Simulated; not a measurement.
**SiH3 (doublet): PBE, r2SCAN, PBE0, B3LYP, r2SCAN0, wB97X-V over vertical spin and charge gaps and displaced geometries, cc-pVTZ**

How well do these functionals follow the top wave-function level for SiH3 (doublet) over vertical spin and charge gaps and displaced geometries?

The runs use an electronic-structure code, Gaussian basis; cc-pVTZ, all electrons in the functionals.

The runs, in order: PBE, r2SCAN, PBE0, B3LYP, r2SCAN0, wB97X-V, at charge 0, doublet; charge 0, quartet; charge 1, singlet; charge 1, triplet; displaced geometry v1; displaced geometry v2 (not every functional at every point).

20 further runs of the same task are left out: 2 for a known fault of the program, 10 that didn't finish, 8 set aside as unsound or not needed.

## 1. What is computed

The geometry is a PBE0/def2-TZVP stationary point (not a proven minimum).

4 atoms, charge 0, spin multiplicity 2.

Atoms are counted from 1 here; the program's logs count them from 0.

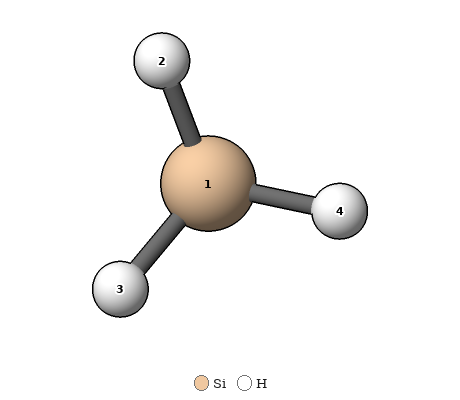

The structure; silicon light orange, hydrogen white; atoms are numbered from 1 in the order of the file.

Geometry (Å):

```xyz
4

Si    0.0001   -0.0001   -0.0437
H     1.4153    0.0146    0.4091
H    -0.7211    1.2200    0.4030
H    -0.6968   -1.2329    0.4066
```

No dispersion term is added; wB97X-V holds VV10 nonlocal correlation. B3LYP takes the VWN-RPA correlation.

The geometry shown and the zero of energy belong to the point charge 0, doublet. The yardstick, UCCSDT(Q), and other wave-function levels (R restricted, U unrestricted, valence and pair active spaces) come from earlier runs.

## 2. PBE, charge 0, doublet

Contents of in.yaml:

```yaml
crystal:
  periodic: [false, false, false]
  atoms:
    - {symbol: Si, position_ang: [0.000090, -0.000062, -0.043737]}
    - {symbol: H, position_ang: [1.415348, 0.014593, 0.409118]}
    - {symbol: H, position_ang: [-0.721058, 1.220018, 0.403029]}
    - {symbol: H, position_ang: [-0.696788, -1.232882, 0.406559]}
basis:
  gaussian: {orbitals: cc-pVTZ}
magnetization: {spin_polarized: true, initial_magnetization: 1}
hamiltonian: {xc: {name: PBE}}
output: {orbitals: {seedname: orbitals}}
```

Launch:

```
dft run in.yaml --threads 1 --pin off --events-out ev --progress --plain --max-ram 2393MiB
```

Output:

```text
Functional definition: PBE
  name "PBE"
  cite "Perdew, Burke & Ernzerhof, Phys. Rev. Lett. 77, 3865 (1996) doi:10.1103/PhysRevLett.77.3865"
  parent pbe
  parameter kappa = 0.804
  parameter beta = 0.06672455060314922
  exchange = pbe_x(kappa = kappa, mu = beta*pi^2/3)
  correlation = pbe_c(beta = beta)
455 factors; their error is unknown
mean field evaluation 1: about -7919.8854 eV, gradient 9.7e0 eV
mean field evaluation 2: about -7920.4400 eV, gradient 5.2e0 eV
mean field evaluation 4: about -7920.6768 eV, gradient 1.1e-1 eV
mean field evaluation 8: about -7920.6541 eV, gradient 1.3e-2 eV
mean field -7920.65407923 eV, -291.0786685997 hartree, gradient 3.8e-5 eV, S^2 0.752809; 0 other end points of the search recorded, 0 dependent functions left out
reference -7920.65411123 eV, -291.0786697754 hartree; 9, 8 occupied and 67, 68 virtual orbitals, 455 factors
Total energy: -7920.65411123 eV, -291.0786697754 hartree
```

Wall time 1.1 s (1 thread of Arm Neoverse V1, shared host).

From the report: ⟨S²⟩ of the determinant 0.753 (pure doublet: 0.75).

## 3. PBE, charge 0, quartet

Edit in.yaml of step 2 so:

```diff
@@ -9,3 +9,3 @@
   gaussian: {orbitals: cc-pVTZ}
-magnetization: {spin_polarized: true, initial_magnetization: 1}
+magnetization: {spin_polarized: true, initial_magnetization: 3}
 hamiltonian: {xc: {name: PBE}}
```

Same command.

Output, shortened:

```text
Functional definition: PBE
  name "PBE"
  cite "Perdew, Burke & Ernzerhof, Phys. Rev. Lett. 77, 3865 (1996) doi:10.1103/PhysRevLett.77.3865"
  parent pbe
[...]
455 factors; their error is unknown
[...]
mean field -7912.51229891 eV, -290.7794636916 hartree, gradient 2.7e-6 eV, S^2 3.752805; 15 other end points of the search recorded, 0 dependent functions left out
reference -7912.51233381 eV, -290.7794649740 hartree; 10, 7 occupied and 66, 69 virtual orbitals, 455 factors
Total energy: -7912.51233381 eV, -290.7794649740 hartree
```

Run time: 12 s. Hardware: 1 thread of Arm Neoverse V1, shared host.

From the report: ⟨S²⟩ of the determinant 3.753 (pure quartet: 3.75).

From charge 0, doublet: +8.142 eV.

## 4. PBE, charge 1, singlet

Edit in.yaml of step 3 so:

```diff
@@ -9,3 +9,3 @@
   gaussian: {orbitals: cc-pVTZ}
-magnetization: {spin_polarized: true, initial_magnetization: 3}
+total_charge: 1
 hamiltonian: {xc: {name: PBE}}
```

Same command.

Output, shortened:

```text
Functional definition: PBE
  name "PBE"
  cite "Perdew, Burke & Ernzerhof, Phys. Rev. Lett. 77, 3865 (1996) doi:10.1103/PhysRevLett.77.3865"
  parent pbe
[...]
455 factors; their error is unknown
[...]
mean field -7911.75512279 eV, -290.7516379824 hartree, gradient 8.0e-6 eV, S^2 0.000000; 0 other end points of the search recorded, 0 dependent functions left out
reference -7911.75515431 eV, -290.7516391408 hartree; 8, 8 occupied and 68, 68 virtual orbitals, 455 factors
Total energy: -7911.75515431 eV, -290.7516391408 hartree
```

Run time: 0.57 s. Hardware: 1 thread of Arm Neoverse V1, shared host.

From charge 0, doublet: +8.899 eV.

## 5. PBE, charge 1, triplet

Edit in.yaml of step 4 so:

```diff
@@ -10,2 +10,3 @@
 total_charge: 1
+magnetization: {spin_polarized: true, initial_magnetization: 2}
 hamiltonian: {xc: {name: PBE}}
```

Launched as before.

Output, shortened:

```text
Functional definition: PBE
  name "PBE"
  cite "Perdew, Burke & Ernzerhof, Phys. Rev. Lett. 77, 3865 (1996) doi:10.1103/PhysRevLett.77.3865"
  parent pbe
[...]
455 factors; their error is unknown
[...]
mean field -7908.25318173 eV, -290.6229440222 hartree, gradient 2.0e-5 eV, S^2 2.003653; 6 other end points of the search recorded, 0 dependent functions left out
reference -7908.25321528 eV, -290.6229452550 hartree; 9, 7 occupied and 67, 69 virtual orbitals, 455 factors
Total energy: -7908.25321528 eV, -290.6229452550 hartree
```

It took 4.4 s on 1 thread of Arm Neoverse V1, shared host.

From the report: ⟨S²⟩ of the determinant 2.004 (pure triplet: 2.00).

From charge 0, doublet: +12.401 eV.

## 6. PBE, displaced geometry v1

Contents of in.yaml:

```yaml
crystal:
  periodic: [false, false, false]
  atoms:
    - {symbol: Si, position_ang: [0.000393, -0.000301, -0.040857]}
    - {symbol: H, position_ang: [1.414817, -0.001789, 0.400844]}
    - {symbol: H, position_ang: [-0.673625, 1.262946, 0.352142]}
    - {symbol: H, position_ang: [-0.752131, -1.252768, 0.385475]}
basis:
  gaussian: {orbitals: cc-pVTZ}
magnetization: {spin_polarized: true, initial_magnetization: 1}
hamiltonian: {xc: {name: PBE}}
output: {orbitals: {seedname: orbitals}}
```

Launched as before.

Output, shortened:

```text
Functional definition: PBE
  name "PBE"
  cite "Perdew, Burke & Ernzerhof, Phys. Rev. Lett. 77, 3865 (1996) doi:10.1103/PhysRevLett.77.3865"
  parent pbe
[...]
455 factors; their error is unknown
[...]
mean field -7920.64453740 eV, -291.0783179436 hartree, gradient 4.9e-5 eV, S^2 0.752941; 0 other end points of the search recorded, 0 dependent functions left out
reference -7920.64456924 eV, -291.0783191137 hartree; 9, 8 occupied and 67, 68 virtual orbitals, 455 factors
Total energy: -7920.64456924 eV, -291.0783191137 hartree
```

Run time: 1 s. Hardware: 1 thread of Arm Neoverse V1, shared host.

From the report: ⟨S²⟩ of the determinant 0.753 (pure doublet: 0.75).

From charge 0, doublet: +0.010 eV.

## 7. PBE, displaced geometry v2

Contents of in.yaml:

```yaml
crystal:
  periodic: [false, false, false]
  atoms:
    - {symbol: Si, position_ang: [0.008458, 0.003016, -0.044924]}
    - {symbol: H, position_ang: [1.258842, 0.026045, 0.419525]}
    - {symbol: H, position_ang: [-0.800944, 1.199046, 0.405255]}
    - {symbol: H, position_ang: [-0.693565, -1.309124, 0.426999]}
basis:
  gaussian: {orbitals: cc-pVTZ}
magnetization: {spin_polarized: true, initial_magnetization: 1}
hamiltonian: {xc: {name: PBE}}
output: {orbitals: {seedname: orbitals}}
```

Same command.

Output, shortened:

```text
Functional definition: PBE
  name "PBE"
  cite "Perdew, Burke & Ernzerhof, Phys. Rev. Lett. 77, 3865 (1996) doi:10.1103/PhysRevLett.77.3865"
  parent pbe
[...]
455 factors; their error is unknown
[...]
mean field -7920.33228793 eV, -291.0668429875 hartree, gradient 1.1e-5 eV, S^2 0.752764; 0 other end points of the search recorded, 0 dependent functions left out
reference -7920.33231973 eV, -291.0668441559 hartree; 9, 8 occupied and 67, 68 virtual orbitals, 455 factors
Total energy: -7920.33231973 eV, -291.0668441559 hartree
```

Run time: 1.4 s. Hardware: 1 thread of Arm Neoverse V1, shared host.

From the report: ⟨S²⟩ of the determinant 0.753 (pure doublet: 0.75).

From charge 0, doublet: +0.322 eV.

## 8. r2SCAN, charge 0, doublet

Contents of in.yaml:

```yaml
crystal:
  periodic: [false, false, false]
  atoms:
    - {symbol: Si, position_ang: [0.000090, -0.000062, -0.043737]}
    - {symbol: H, position_ang: [1.415348, 0.014593, 0.409118]}
    - {symbol: H, position_ang: [-0.721058, 1.220018, 0.403029]}
    - {symbol: H, position_ang: [-0.696788, -1.232882, 0.406559]}
basis:
  gaussian: {orbitals: cc-pVTZ}
magnetization: {spin_polarized: true, initial_magnetization: 1}
hamiltonian: {xc: {name: r2SCAN}}
output: {forces: true}
```

Launched as before.

Output:

```text
Functional definition: r2SCAN
  name "r2SCAN"
  cite "Furness, Kaplan, Ning, Perdew & Sun, J. Phys. Chem. Lett. 11, 8208 (2020) doi:10.1021/acs.jpclett.0c02405"
  cite "Furness, Kaplan, Ning, Perdew & Sun, J. Phys. Chem. Lett. 11, 9248 (2020) doi:10.1021/acs.jpclett.0c03077"
  parent r2scan
  parameter k0 = 0.174
  parameter k1 = 0.065
  parameter a1 = 4.9479
  exchange = r2scan_x(k0 = k0, k1 = k1, a1 = a1)
  correlation = r2scan_c
455 factors; their error is unknown
mean field evaluation 1: about -7923.7121 eV, gradient 8.1e0 eV
mean field evaluation 2: about -7924.1525 eV, gradient 3.7e0 eV
mean field evaluation 4: about -7924.2614 eV, gradient 1.1e-1 eV
mean field evaluation 8: about -7924.2381 eV, gradient 2.3e-2 eV
mean field evaluation 16: about -7924.2381 eV, gradient 5.2e-5 eV
mean field -7924.23805696 eV, -291.2103773518 hartree, gradient 5.2e-5 eV, S^2 0.755261; 0 other end points of the search recorded, 0 dependent functions left out
the calculation of the forces begins
reference -7924.23806817 eV, -291.2103777638 hartree; 9, 8 occupied and 67, 68 virtual orbitals, 455 factors
Total energy: -7924.23806817 eV, -291.2103777638 hartree
Atom 0 at     0.000090    -0.000062    -0.043737 Å, force    -0.000120     0.000026     0.019184 eV/Å
Atom 1 at     1.415348     0.014593     0.409118 Å, force     0.017476     0.000164    -0.006342 eV/Å
Atom 2 at    -0.721058     1.220018     0.403029 Å, force    -0.008827     0.014999    -0.006443 eV/Å
Atom 3 at    -0.696788    -1.232882     0.406559 Å, force    -0.008529    -0.015189    -0.006399 eV/Å
Dipole moment:     0.000029    -0.000014    -0.009804 e Å
```

It took 2.8 s on 1 thread of Arm Neoverse V1, shared host.

From the report: ⟨S²⟩ of the determinant 0.755 (pure doublet: 0.75).

## 9. r2SCAN, charge 0, quartet

Edit in.yaml of step 8 so:

```diff
@@ -9,4 +9,3 @@
   gaussian: {orbitals: cc-pVTZ}
-magnetization: {spin_polarized: true, initial_magnetization: 1}
+magnetization: {spin_polarized: true, initial_magnetization: 3}
 hamiltonian: {xc: {name: r2SCAN}}
-output: {forces: true}
```

The command is unchanged.

Output, shortened:

```text
Functional definition: r2SCAN
  name "r2SCAN"
  cite "Furness, Kaplan, Ning, Perdew & Sun, J. Phys. Chem. Lett. 11, 8208 (2020) doi:10.1021/acs.jpclett.0c02405"
  cite "Furness, Kaplan, Ning, Perdew & Sun, J. Phys. Chem. Lett. 11, 9248 (2020) doi:10.1021/acs.jpclett.0c03077"
  parent r2scan
[...]
455 factors; their error is unknown
[...]
mean field -7915.95700274 eV, -290.9060542224 hartree, gradient 1.9e-6 eV, S^2 3.755492; 13 other end points of the search recorded, 0 dependent functions left out
reference -7915.95701445 eV, -290.9060546526 hartree; 10, 7 occupied and 66, 69 virtual orbitals, 455 factors
Total energy: -7915.95701445 eV, -290.9060546526 hartree
```

Run time: 27 s. Hardware: 1 thread of Arm Neoverse V1, shared host.

From the report: ⟨S²⟩ of the determinant 3.755 (pure quartet: 3.75).

From charge 0, doublet: +8.281 eV.

## 10. r2SCAN, charge 1, singlet

Edit in.yaml of step 9 so:

```diff
@@ -9,3 +9,4 @@
   gaussian: {orbitals: cc-pVTZ}
-magnetization: {spin_polarized: true, initial_magnetization: 3}
+total_charge: 1
 hamiltonian: {xc: {name: r2SCAN}}
+output: {forces: true}
```

Same command.

Output, shortened:

```text
Functional definition: r2SCAN
  name "r2SCAN"
  cite "Furness, Kaplan, Ning, Perdew & Sun, J. Phys. Chem. Lett. 11, 8208 (2020) doi:10.1021/acs.jpclett.0c02405"
  cite "Furness, Kaplan, Ning, Perdew & Sun, J. Phys. Chem. Lett. 11, 9248 (2020) doi:10.1021/acs.jpclett.0c03077"
  parent r2scan
[...]
455 factors; their error is unknown
[...]
Total energy: -7915.17634941 eV, -290.8773657417 hartree
Atom 0 at     0.000090    -0.000062    -0.043737 Å, force    -0.006547     0.004503     3.174043 eV/Å
Atom 1 at     1.415348     0.014593     0.409118 Å, force     0.238114     0.000834    -1.057526 eV/Å
Atom 2 at    -0.721058     1.220018     0.403029 Å, force    -0.117805     0.201632    -1.058553 eV/Å
Atom 3 at    -0.696788    -1.232882     0.406559 Å, force    -0.113762    -0.206969    -1.057965 eV/Å
Dipole moment:     0.000448    -0.000310    -0.218300 e Å
```

It took 1.5 s on 1 thread of Arm Neoverse V1, shared host.

From charge 0, doublet: +9.062 eV.

## 11. r2SCAN, charge 1, triplet

Edit in.yaml of step 10 so:

```diff
@@ -10,3 +10,3 @@
 total_charge: 1
+magnetization: {spin_polarized: true, initial_magnetization: 2}
 hamiltonian: {xc: {name: r2SCAN}}
-output: {forces: true}
```

Same command.

Output, shortened:

```text
Functional definition: r2SCAN
  name "r2SCAN"
  cite "Furness, Kaplan, Ning, Perdew & Sun, J. Phys. Chem. Lett. 11, 8208 (2020) doi:10.1021/acs.jpclett.0c02405"
  cite "Furness, Kaplan, Ning, Perdew & Sun, J. Phys. Chem. Lett. 11, 9248 (2020) doi:10.1021/acs.jpclett.0c03077"
  parent r2scan
[...]
455 factors; their error is unknown
[...]
mean field -7911.73162463 eV, -290.7507744409 hartree, gradient 4.0e-6 eV, S^2 2.008567; 6 other end points of the search recorded, 0 dependent functions left out
reference -7911.73163660 eV, -290.7507748809 hartree; 9, 7 occupied and 67, 69 virtual orbitals, 455 factors
Total energy: -7911.73163660 eV, -290.7507748809 hartree
```

Run time: 8.5 s. Hardware: 1 thread of Arm Neoverse V1, shared host.

From the report: ⟨S²⟩ of the determinant 2.009 (pure triplet: 2.00).

From charge 0, doublet: +12.506 eV.

[end of part 1 of 3]
